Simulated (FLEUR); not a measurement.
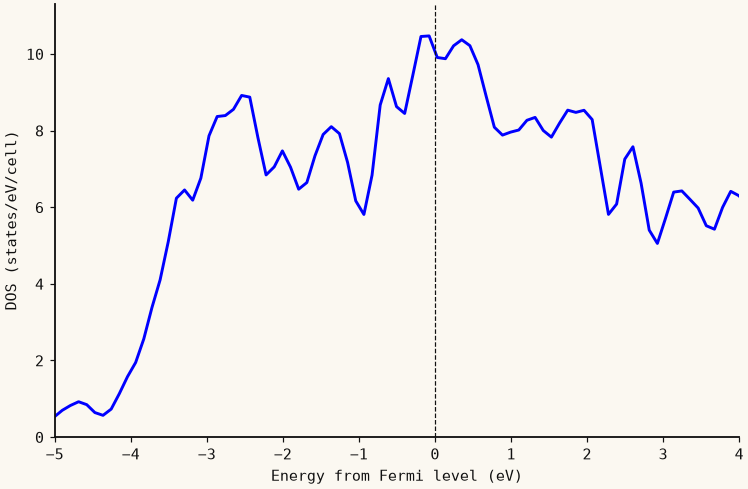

Density of states. Energies are counted from the Fermi level.

Structure: a slab of Nb, 6 atoms in the cell.

Method: PBEsol, all-electron, no spin polarisation, no spin-orbit coupling, 9×9×1 k mesh in the self-consistent step, Fermi-Dirac smearing of 0.05 eV (FLEUR MaX-R8.1 (later development tree)).

Metal or insulator, and how many states lie at the Fermi level?

Answer. It is a metal. The density of states at the Fermi level is about 10 per eV and cell (mean within 0.25 eV), or 1.7 per atom.

The density of states comes from the program's own step for it, whose mesh and broadening can differ from those of the self-consistent step. With so many states at the Fermi level a magnetic or distorted state may lie lower. The cell was derived from a database entry in an earlier step, so it needn't be the measured one.

Cost: the FLEUR run behind this (6 atoms in its input) needed 1.8 min on 4 MPI ranks of Arm Neoverse V2. Launch command: `inpgen -f crystal.txt -profile fastHighL; mpirun -n 4 fleur_MPI -pe_per_kpt 1; mpirun -n 4 fleur_MPI -pe_per_kpt 1 (dos)`. The host was shared, so the time is rough.
